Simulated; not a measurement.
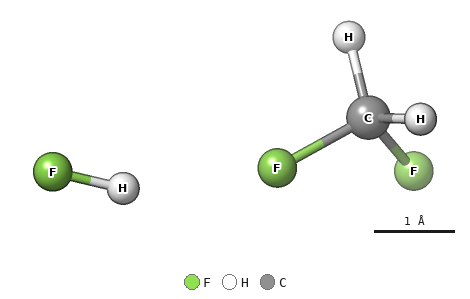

Fig. 1: The input geometry (ball-and-stick view, seen at a tilt). Bond lengths as drawn: C–F 1.34 to 1.35 Å, C–H 1.10 Å and F–H 0.94 Å.

# Run report: CH$_{3}$F$_{3}$, geometry relaxation

CH$_{3}$F$_{3}$, SMILES F.FCF, computed with RKS PBE-D4/def2-SVP.

Input:
```yaml
crystal:
  periodic: [false, false, false]
  atoms:
    - {symbol: F, position_ang: [0.049400, -0.095500, -3.047300]}
    - {symbol: H, position_ang: [-0.136600, 0.216700, -2.185700]}
    - {symbol: F, position_ang: [-0.085800, 0.341300, -0.200400]}
    - {symbol: C, position_ang: [0.078300, -0.055300, 1.083200]}
    - {symbol: F, position_ang: [-1.070100, 0.181500, 1.729000]}
    - {symbol: H, position_ang: [0.284500, -1.134000, 1.089300]}
    - {symbol: H, position_ang: [0.880400, 0.545400, 1.531800]}
basis:
  gaussian: {orbitals: def2-SVP}
hamiltonian: {xc: pbe, dispersion: d4}
relax: {f_tol: 0.03, max_steps: 250}
```

Run on 4 threads of Intel Xeon, 31 GiB of memory available, shared host.

Run as:
```bash
dft run in.yaml --threads 4 --pin off --events-out ev --progress --plain --max-ram 9574MiB
```

What the program printed:
```
Functional definition: PBE
  name "PBE"
  cite "Perdew, Burke & Ernzerhof, Phys. Rev. Lett. 77, 3865 (1996) doi:10.1103/PhysRevLett.77.3865"
  parent pbe
  parameter kappa = 0.804
  parameter beta = 0.06672455060314922
  exchange = pbe_x(kappa = kappa, mu = beta*pi^2/3)
  correlation = pbe_c(beta = beta)
776 factors; their error is unknown
mean field evaluation 1: about -9216.9746 eV, gradient 4.1e1 eV
mean field evaluation 2: about -9214.6669 eV, gradient 5.8e1 eV
mean field evaluation 4: about -9219.6951 eV, gradient 1.9e0 eV
mean field evaluation 8: about -9219.7011 eV, gradient 2.1e-2 eV
mean field evaluation 16: about -9219.6560 eV, gradient 9.2e-6 eV
mean field -9219.65604668 eV, -338.8161104080 hartree, gradient 9.2e-6 eV, S^2 0.000000; 0 other end points of the search recorded, 0 dependent functions left out
the calculation of the forces begins
reference -9219.65606829 eV, -338.8161112025 hartree; 18, 18 occupied and 53, 53 virtual orbitals, 776 factors
relax step   1: F+E_penalty+E_count = -9219.70643618 eV  Δ(F+E_penalty+E_count) = +0.000e0 eV  max|allowed force component| = 1.012e0 eV/Å  Δτ_max = 0.0000 Å  (24 SCF iters, accepted)
these checks for a lower state are left out or cut short: starts, cluster_reference, orbital_swaps, neighbouring_geometries, increment
776 factors; their error is unknown
mean field -9219.69517663 eV, -338.8175484073 hartree, gradient 2.7e-5 eV, S^2 0.000000; 0 other end points of the search recorded, 0 dependent functions left out
[... from here on the field's lines of each further geometry are left out, up to the last ...]
relax step   2: F+E_penalty+E_count = -9219.74603331 eV  Δ(F+E_penalty+E_count) = -3.960e-2 eV  max|allowed force component| = 5.284e-1 eV/Å  Δτ_max = 0.1155 Å  (27 SCF iters, accepted)
relax step   3: F+E_penalty+E_count = -9219.76577360 eV  Δ(F+E_penalty+E_count) = -1.974e-2 eV  max|allowed force component| = 2.660e-1 eV/Å  Δτ_max = 0.1220 Å  (27 SCF iters, accepted)
relax step   4: F+E_penalty+E_count = -9219.77749915 eV  Δ(F+E_penalty+E_count) = -1.173e-2 eV  max|allowed force component| = 1.851e-1 eV/Å  Δτ_max = 0.0957 Å  (26 SCF iters, accepted)
relax step   5: F+E_penalty+E_count = -9219.78766133 eV  Δ(F+E_penalty+E_count) = -1.016e-2 eV  max|allowed force component| = 9.962e-1 eV/Å  Δτ_max = 0.1961 Å  (32 SCF iters, accepted)
relax step   6: F+E_penalty+E_count = -9219.81239235 eV  Δ(F+E_penalty+E_count) = -2.473e-2 eV  max|allowed force component| = 1.051e0 eV/Å  Δτ_max = 0.1948 Å  (32 SCF iters, accepted)
relax step   7: F+E_penalty+E_count = -9219.85625639 eV  Δ(F+E_penalty+E_count) = -4.386e-2 eV  max|allowed force component| = 6.905e-1 eV/Å  Δτ_max = 0.1928 Å  (26 SCF iters, accepted)
relax step   8: F+E_penalty+E_count = -9219.90161244 eV  Δ(F+E_penalty+E_count) = -4.536e-2 eV  max|allowed force component| = 2.235e-1 eV/Å  Δτ_max = 0.2000 Å  (26 SCF iters, accepted)
relax step   9: F+E_penalty+E_count = -9219.91132567 eV  Δ(F+E_penalty+E_count) = -9.713e-3 eV  max|allowed force component| = 5.875e-1 eV/Å  Δτ_max = 0.1913 Å  (27 SCF iters, accepted)
relax step  10: F+E_penalty+E_count = -9219.91710412 eV  Δ(F+E_penalty+E_count) = -5.778e-3 eV  max|allowed force component| = 9.397e-2 eV/Å  Δτ_max = 0.0393 Å  (29 SCF iters, accepted)
relax step  11: F+E_penalty+E_count = -9219.91766356 eV  Δ(F+E_penalty+E_count) = -5.594e-4 eV  max|allowed force component| = 2.689e-2 eV/Å  Δτ_max = 0.0317 Å  (28 SCF iters, accepted)
relax step  12: F+E_penalty+E_count = -9219.91820888 eV  Δ(F+E_penalty+E_count) = -5.453e-4 eV  max|allowed force component| = 3.970e-2 eV/Å  Δτ_max = 0.0380 Å  (27 SCF iters, accepted)
relax step  13: F+E_penalty+E_count = -9219.91827923 eV  Δ(F+E_penalty+E_count) = -7.035e-5 eV  max|allowed force component| = 6.467e-2 eV/Å  Δτ_max = 0.0224 Å  (27 SCF iters, accepted)
the calculation of the forces begins
reference -9219.85787814 eV, -338.8235275776 hartree; 18, 18 occupied and 53, 53 virtual orbitals, 776 factors
relax step  14: F+E_penalty+E_count = -9219.91870866 eV  Δ(F+E_penalty+E_count) = -4.294e-4 eV  max|allowed force component| = 2.542e-2 eV/Å  Δτ_max = 0.0406 Å  (27 SCF iters, accepted)
```

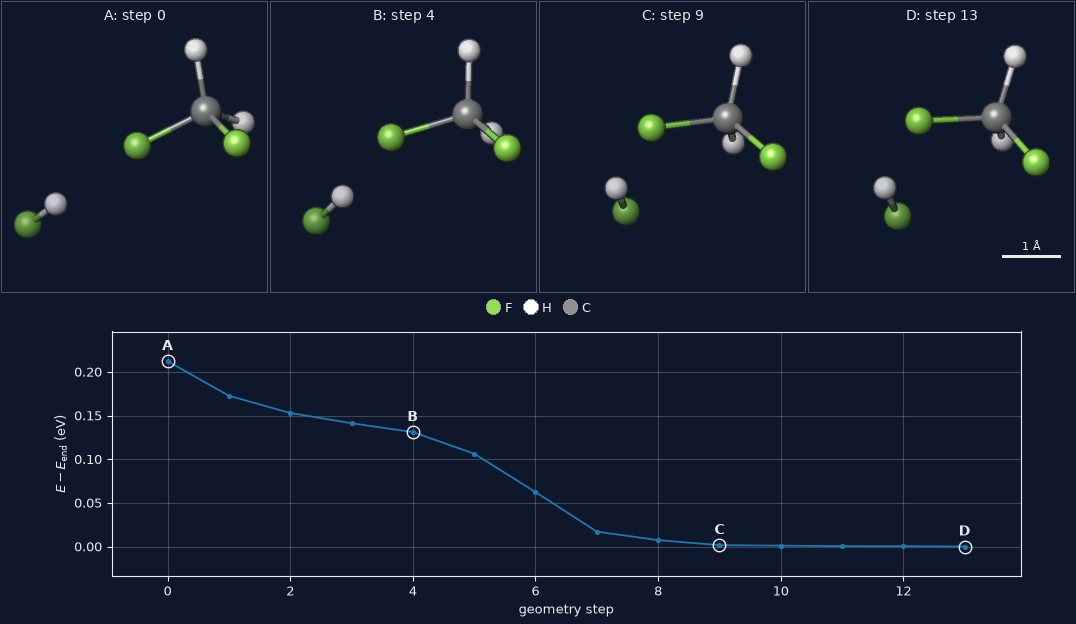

Fig. 2: Frames of the relaxation (ball-and-stick view, seen at a tilt) above the curves, on which the letters mark them (the first geometry is step 0 here and step 1 in the log).

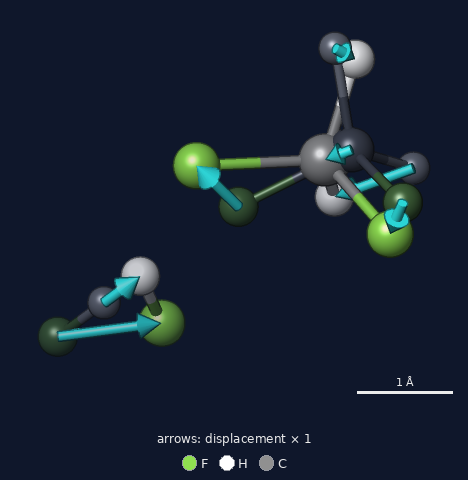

Fig. 3: Start (faint) and end (solid) with the displacements as teal arrows, at true length (ball-and-stick view, seen at a tilt). The two geometries are laid on each other by the best rigid fit. Over 13 geometry steps the energy falls by 0.212 eV. Largest force component: 1 eV/Å at the start, 0.025 eV/Å at the end. The largest move after the best rigid fit is that of F1, 1.11 Å. Largest moves by element: F 1.11 Å, H 0.92 Å, C 0.31 Å. Among the contacts that change: F3–C4 1.353 → 1.391 Å, C4–H6 1.098 → 1.111 Å, C4–F5 1.339 → 1.350 Å, F1–H2 0.935 → 0.942 Å. (Atoms are counted from 1 in the order of the input.)

```
776 factors; their error is unknown
mean field -9219.85785866 eV, -338.8235268617 hartree, gradient 6.0e-6 eV, S^2 0.000000; 1 other end points of the search recorded, 0 dependent functions left out
the calculation of the forces begins
reference -9219.85787814 eV, -338.8235275776 hartree; 18, 18 occupied and 53, 53 virtual orbitals, 776 factors
Total energy: -9219.91872814 eV, -338.8257637737 hartree
Atom 0 at    -0.100491    -0.648685    -2.082694 Å, force     0.000393     0.025425     0.010725 eV/Å
Atom 1 at    -0.117722     0.199685    -1.672825 Å, force    -0.001736    -0.024191    -0.006415 eV/Å
Atom 2 at     0.033040     1.090786    -0.126141 Å, force    -0.001323    -0.017043     0.009500 eV/Å
Atom 3 at     0.095884     0.036794     0.779053 Å, force    -0.004148    -0.012260     0.023524 eV/Å
Atom 4 at    -1.119693    -0.118725     1.345674 Å, force     0.015527     0.011489    -0.017231 eV/Å
Atom 5 at     0.366345    -0.871304     0.199301 Å, force     0.003079     0.021117     0.005118 eV/Å
Atom 6 at     0.842736     0.311550     1.557531 Å, force    -0.011793    -0.004536    -0.025221 eV/Å
Dipole moment:     0.268938     0.125565     0.324476 e Å
```

Trajectory as extended XYZ (Å, eV, eV/Å), 14 frames, from step=1 to step=14:
```
7
Properties=species:S:1:pos:R:3:forces:R:3 step=1 energy=-9219.70644
F     0.0494   -0.0955   -3.0473   -0.0216   0.0367   0.0215
H    -0.1366    0.2167   -2.1857    0.0358  -0.0759   0.0704
F    -0.0858    0.3413   -0.2004    0.0748   0.3153  -1.0118
C     0.0783   -0.0553    1.0832   -0.1754  -0.0444   0.0695
F    -1.0701    0.1815    1.7290   -0.5981   0.0705   0.5628
H     0.2845   -1.1340    1.0893    0.2188  -0.5072   0.0576
H     0.8804    0.5454    1.5318    0.4658   0.2051   0.2300
7
Properties=species:S:1:pos:R:3:forces:R:3 step=2 energy=-9219.74603
F     0.0411   -0.0541   -3.0312   -0.1045   0.1041   0.5284
H    -0.1159    0.1268   -2.1162    0.1154  -0.1354  -0.4542
F    -0.0896    0.3889   -0.2231   -0.0015   0.1925  -0.4398
C     0.0682   -0.0448    1.0621    0.0090  -0.0935   0.2131
F    -1.0787    0.1787    1.7345   -0.1628   0.0027   0.1363
H     0.2850   -1.1330    1.0455    0.0327  -0.1363  -0.0154
H     0.8899    0.5375    1.5285    0.1118   0.0660   0.0316
7
Properties=species:S:1:pos:R:3:forces:R:3 step=3 energy=-9219.76577
F     0.0240   -0.0685   -2.9497   -0.0359  -0.0024   0.2660
H    -0.0854    0.0548   -2.0226    0.0393  -0.0189  -0.2355
F    -0.0912    0.4952   -0.2415   -0.0172   0.0307   0.0888
C     0.0620   -0.0299    1.0253    0.0602  -0.1026   0.1780
F    -1.0848    0.1537    1.7230    0.1392  -0.0345  -0.1549
H     0.2799   -1.1238    0.9358   -0.0743   0.1670  -0.0364
H     0.8955    0.5185    1.5295   -0.1114  -0.0392  -0.1060
7
Properties=species:S:1:pos:R:3:forces:R:3 step=4 energy=-9219.77750
F     0.0247   -0.1230   -2.8730   -0.0212  -0.0261   0.1512
H    -0.0835    0.0478   -1.9546    0.0228   0.0054  -0.1505
F    -0.0891    0.5773   -0.2361   -0.0315   0.0847  -0.0292
C     0.0610   -0.0197    0.9962    0.1142  -0.1328   0.1851
F    -1.0842    0.1260    1.6990    0.0505  -0.0068  -0.0716
H     0.2743   -1.1051    0.8422   -0.0460   0.1000  -0.0283
H     0.8969    0.4968    1.5262   -0.0888  -0.0243  -0.0567
7
Properties=species:S:1:pos:R:3:forces:R:3 step=5 energy=-9219.78766
F     0.0310   -0.2798   -2.7554   -0.1537   0.3388   0.9962
H    -0.1014    0.0857   -1.8779    0.1582  -0.3338  -0.9292
F    -0.0734    0.7509   -0.2073    0.0104  -0.1955   0.2736
C     0.0641   -0.0025    0.9562    0.0581  -0.0558  -0.0574
F    -1.0862    0.0656    1.6627    0.0950  -0.0016  -0.1389
H     0.2708   -1.0679    0.6688   -0.0586   0.3118  -0.0090
H     0.8953    0.4481    1.5529   -0.1094  -0.0640  -0.1353
7
Properties=species:S:1:pos:R:3:forces:R:3 step=6 energy=-9219.81239
F     0.0184   -0.4053   -2.6069   -0.1347   0.6440   1.0514
H    -0.0904    0.1483   -1.8248    0.1370  -0.6570  -0.9516
F    -0.0668    0.8480   -0.1882    0.0025  -0.1477   0.2343
C     0.0645    0.0073    0.9157    0.0430  -0.1023  -0.1210
F    -1.0898    0.0205    1.6177    0.1021   0.0164  -0.1239
H     0.2707   -1.0295    0.5397   -0.0514   0.2973   0.0197
H     0.8934    0.4107    1.5466   -0.0985  -0.0506  -0.1088
7
Properties=species:S:1:pos:R:3:forces:R:3 step=7 energy=-9219.85626
F    -0.0004   -0.4978   -2.4389   -0.0284   0.5294   0.6905
H    -0.0611    0.1754   -1.7613    0.0209  -0.5425  -0.5861
F    -0.0702    0.9383   -0.1699    0.0166  -0.1249   0.1679
C     0.0631    0.0169    0.8672    0.0321  -0.0854  -0.1124
F    -1.0894   -0.0201    1.5690    0.0646   0.0131  -0.0897
H     0.2662   -0.9854    0.4105   -0.0437   0.2511   0.0085
H     0.8920    0.3729    1.5234   -0.0621  -0.0407  -0.0787
7
Properties=species:S:1:pos:R:3:forces:R:3 step=8 energy=-9219.90161
F     0.0186   -0.5747   -2.2552   -0.0101   0.1417   0.2235
H    -0.0731    0.1881   -1.7042    0.0057  -0.1509  -0.1551
F    -0.0709    1.0199   -0.1471   -0.0054  -0.0096   0.0333
C     0.0616    0.0268    0.8162    0.0719  -0.0745  -0.0315
F    -1.0858   -0.0534    1.5192   -0.0282   0.0124  -0.0104
H     0.2525   -0.9319    0.2824   -0.0141   0.0892  -0.0423
H     0.8973    0.3254    1.4885   -0.0198  -0.0082  -0.0175
7
Properties=species:S:1:pos:R:3:forces:R:3 step=9 energy=-9219.91133
F     0.0146   -0.6483   -2.0786   -0.0544   0.5756   0.2306
H    -0.0706    0.2107   -1.6690    0.0419  -0.5875  -0.2656
F    -0.0680    1.0880   -0.1268    0.0062  -0.0181   0.0093
C     0.0631    0.0334    0.7723    0.0682  -0.1047   0.0254
F    -1.0872   -0.0872    1.4679    0.0011   0.0114  -0.0263
H     0.2504   -0.8845    0.1690   -0.0236   0.1240   0.0627
H     0.8978    0.2880    1.4650   -0.0394  -0.0007  -0.0361
7
Properties=species:S:1:pos:R:3:forces:R:3 step=10 energy=-9219.91710
F     0.0113   -0.6313   -2.1139   -0.0189   0.0880   0.0577
H    -0.0913    0.1974   -1.6732    0.0155  -0.0940  -0.0625
F    -0.0519    1.0768   -0.1295    0.0002   0.0020   0.0162
C     0.0680    0.0326    0.7820    0.0146  -0.0107  -0.0006
F    -1.0924   -0.0827    1.4607   -0.0033   0.0000  -0.0066
H     0.2644   -0.8875    0.1916   -0.0018   0.0099  -0.0032
H     0.8920    0.2948    1.4822   -0.0063   0.0049  -0.0010
7
Properties=species:S:1:pos:R:3:forces:R:3 step=11 energy=-9219.91766
F    -0.0188   -0.6368   -2.1055    0.0059  -0.0269  -0.0096
H    -0.0837    0.1981   -1.6753   -0.0142   0.0223   0.0058
F    -0.0392    1.0805   -0.1275    0.0096   0.0072   0.0118
C     0.0728    0.0335    0.7817   -0.0058   0.0132  -0.0015
F    -1.0983   -0.0920    1.4403    0.0053  -0.0034  -0.0074
H     0.2842   -0.8815    0.1901    0.0001  -0.0176  -0.0063
H     0.8830    0.2984    1.4962   -0.0010   0.0053   0.0071
7
Properties=species:S:1:pos:R:3:forces:R:3 step=12 energy=-9219.91821
F    -0.0473   -0.6443   -2.0934    0.0029  -0.0383  -0.0214
H    -0.0984    0.1973   -1.6755   -0.0083   0.0397   0.0206
F    -0.0117    1.0876   -0.1246    0.0049  -0.0070   0.0147
C     0.0815    0.0350    0.7805   -0.0177   0.0257   0.0050
F    -1.1079   -0.1024    1.4050    0.0359  -0.0022  -0.0221
H     0.3145   -0.8743    0.1878   -0.0026  -0.0150   0.0111
H     0.8693    0.3012    1.5201   -0.0151  -0.0030  -0.0079
7
Properties=species:S:1:pos:R:3:forces:R:3 step=13 energy=-9219.91828
F    -0.0618   -0.6451   -2.0838   -0.0008  -0.0410  -0.0304
H    -0.1060    0.1985   -1.6689   -0.0042   0.0386   0.0153
F     0.0023    1.0902   -0.1265    0.0025  -0.0062  -0.0048
C     0.0859    0.0361    0.7766    0.0276  -0.0209   0.0156
F    -1.1093   -0.1081    1.3834   -0.0647   0.0058   0.0178
H     0.3290   -0.8748    0.1905    0.0156   0.0123  -0.0184
H     0.8600    0.3034    1.5285    0.0240   0.0114   0.0049
7
Properties=species:S:1:pos:R:3:forces:R:3 step=14 energy=-9219.91871
F    -0.1005   -0.6487   -2.0827    0.0004   0.0254   0.0107
H    -0.1177    0.1997   -1.6728   -0.0017  -0.0242  -0.0064
F     0.0330    1.0908   -0.1261   -0.0013  -0.0170   0.0095
C     0.0959    0.0368    0.7791   -0.0041  -0.0123   0.0235
F    -1.1197   -0.1187    1.3457    0.0155   0.0115  -0.0172
H     0.3663   -0.8713    0.1993    0.0031   0.0211   0.0051
H     0.8427    0.3115    1.5575   -0.0118  -0.0045  -0.0252
```

Results in brief:

```json
{"quantity": "outcome", "value": "converged"}
{"quantity": "total energy", "value": "−9219.9187 eV"}
{"quantity": "mean-field energy", "value": "−9219.8579 eV"}
{"quantity": "dispersion energy", "value": "−0.0608 eV"}
{"quantity": "SCF solution under orbital rotations", "value": "stable"}
{"quantity": "largest force (length of the vector) at the end", "value": "0.028 eV/Å"}
{"quantity": "dipole moment", "value": "2.11 D"}
{"quantity": "wall time", "value": "3.8 s (CPU time 12 s)"}
{"quantity": "peak memory", "value": "0.14 GiB"}
```
